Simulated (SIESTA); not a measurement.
**A series of single points on As2Se**

System: As2Se (6 atoms in the cell).
Method: Kohn-Sham DFT of a periodic cell, LDA, PseudoDojo 0.4 standard, converted to PSML, no spin polarisation (SIESTA 5.4.2).

The 7 runs differ only in the geometry, by an even scaling of the cell at fixed fractional positions. The structure derives from a Materials Project entry.

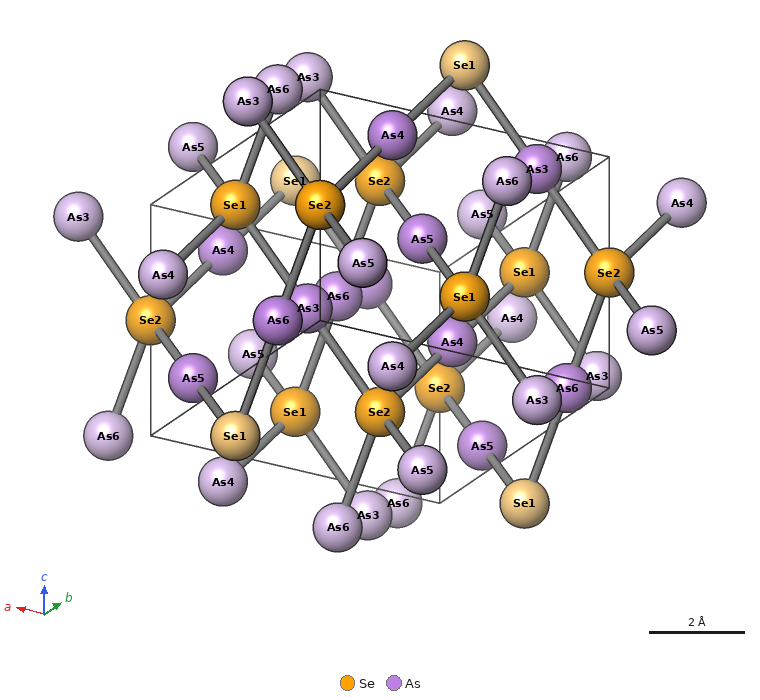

Figure 1. The structure of run 4 (ball-and-stick view of the cell 2 times as large as that of the calculation, set on its symmetry axes, seen at an oblique angle; neighbours outside the cell are drawn fainter; atoms are numbered from 1 in the order of the input). An atom can appear more than once, as a periodic image.

### Input of run 4
```
SystemName                      As2Se
SystemLabel                     As2Se
NumberOfSpecies                 2
NumberOfAtoms                   6
%block ChemicalSpeciesLabel
  1  34 Se
  2  33 As
%endblock ChemicalSpeciesLabel

LatticeConstant                 1.0 Ang
%block LatticeVectors
    -3.5294180000     3.5294180000     2.6535710000
     3.5294180000    -3.5294180000     2.6535710000
     3.5294180000     3.5294180000    -2.6535710000
%endblock LatticeVectors
AtomicCoordinatesFormat         Fractional
%block AtomicCoordinatesAndAtomicSpecies
     0.2500000000     0.7500000000     0.5000000000  1  Se
     0.5000000000     0.5000000000     0.0000000000  1  Se
     0.8750000000     0.1250000000     0.2500000000  2  As
     0.8750000000     0.6250000000     0.7500000000  2  As
     0.3750000000     0.1250000000     0.2500000000  2  As
     0.8750000000     0.1250000000     0.7500000000  2  As
%endblock AtomicCoordinatesAndAtomicSpecies

%block kgrid.MonkhorstPack
    4   0   0  0.0
    0   4   0  0.0
    0   0   4  0.0
%endblock kgrid.MonkhorstPack
XC.Functional                   LDA
XC.Authors                      PW92
PAO.BasisSize                   DZP
PAO.EnergyShift                 0.003 Ry
Mesh.Cutoff                     500 Ry
OccupationFunction              FD
ElectronicTemperature           0.05 eV
MaxSCFIterations                120
SCF.MustConverge                false
SCF.Mixer.Method                Pulay
SCF.Mixer.Weight                0.25
SCF.Mixer.History               8
SCF.DM.Tolerance                5.0e-05
SCF.H.Tolerance                 1.0e-03 eV
WriteForces                     true
Charge.Mulliken                 end
%block PAO.Basis
  Se 4
  n=4 0 2
    5.129 0.000
  n=4 1 2
    6.695 0.000
  n=3 2 2
    2.657 0.000
  n=4 2 1
    6.695
  As 4
  n=4 0 2
    5.501 0.000
  n=4 1 2
    7.297 0.000
  n=3 2 2
    2.890 0.000
  n=4 2 1
    7.297
%endblock PAO.Basis
```

Command:
```bash
siesta < As2Se.fdf > As2Se.out 2>&1
```

Run 5 differs from it as follows:
```diff
-    -3.5294180000     3.5294180000     2.6535710000
-     3.5294180000    -3.5294180000     2.6535710000
-     3.5294180000     3.5294180000    -2.6535710000
+    -3.5527923103     3.5527923103     2.6711448300
+     3.5527923103    -3.5527923103     2.6711448300
+     3.5527923103     3.5527923103    -2.6711448300
```

### Results, with one run withheld

| run | volume per atom (Å³) | free energy per atom, from the lowest run given (meV) | pressure (GPa) |
| --- | --- | --- | --- |
| 1 | 20.714 | 4.09 | 2.43 |
| 2 | 21.155 | 0.00 | 0.58 |
| 3 | 21.596 | 0.75 | −1.10 |
| 4 | 22.037 | 5.89 | −2.60 |
| 5 | 22.477 | ? | ? |
| 6 | 22.918 | 27.51 | −5.16 |
| 7 | 23.359 | 43.21 | −6.23 |

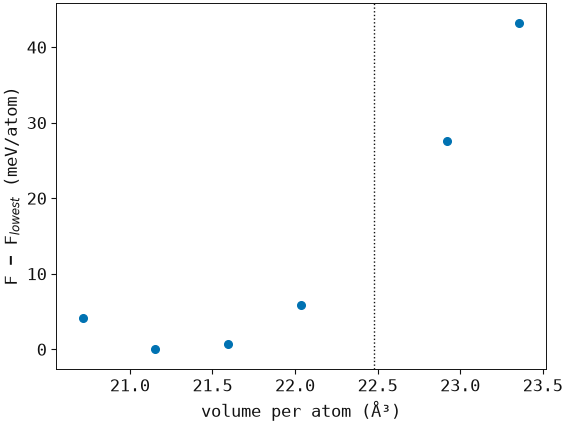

Figure 2. Free energy per atom of the runs given; the dotted line marks run 5.

Fit the runs given and predict run 5.

A cubic polynomial in V^(−2/3) (the Birch–Murnaghan form), fitted to the 6 runs given, misses them by at most 0.01 meV per atom. With x = V^(−2/3) − 0.12763 Å⁻², it reads F = 4.297 − 3638.1 x + 7.2197e+05 x² + 8.4971e+05 x³ (meV per atom). At run 5 it gives 14.93 meV per atom, and the run itself gives 14.94. The slope of the fit gives a pressure −dF/dV of −3.95 GPa there, and the run prints −3.95 GPa. The fit has its minimum at 21.301 Å³ per atom, where V d²F/dV² gives 82.5 GPa. Cell shape and fractional positions are held, so this is the stiffness under even scaling; the relaxed bulk modulus wasn't computed.

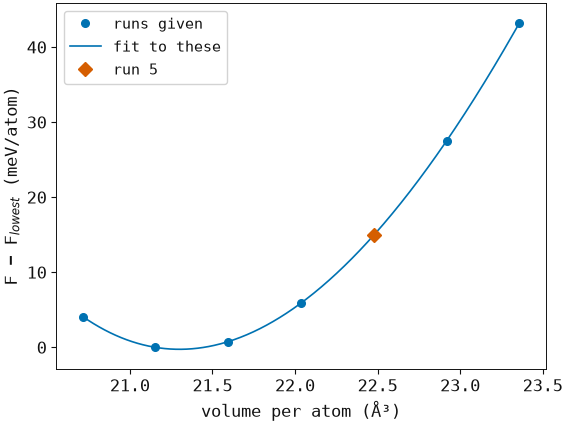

Figure 3. The fit and the withheld run.

### Some lines of the output (run 5)
```
[...]
outcell: Cell volume (Ang**3)        :    134.8643
stepf: Fermi-Dirac step function
siesta: Etot    =    -18125.798872
siesta: FreeEng =    -18125.840448
        iscf     Eharris(eV)        E_KS(eV)     FreeEng(eV)     dDmax    Ef(eV) dHmax(eV)
siesta: E_KS(eV) =           -18126.0022
siesta: E_KS - E_eggbox =    -18126.0022
siesta: Etot    =    -18126.002232
siesta: FreeEng =    -18126.045794
siesta:         Fermi =      -4.680926
siesta: Cell volume =        134.864320 Ang**3
    Orbital volume contribution        =           4.880048 eV
```

Notes: Points of doubt noted for this run: mulliken charges of long orbitals. With a small basis of atomic orbitals these values can differ much from converged plane-wave results.

Cost: 7 timed runs behind this (LDA single point; inputs of 6 atoms) took 60 to 71 s of wall time each (median 66 s), on one thread of Arm Neoverse V1. Launch command of the longest: `siesta As2Se.fdf > As2Se.out 2>&1`. The hosts were shared, so the times are rough.
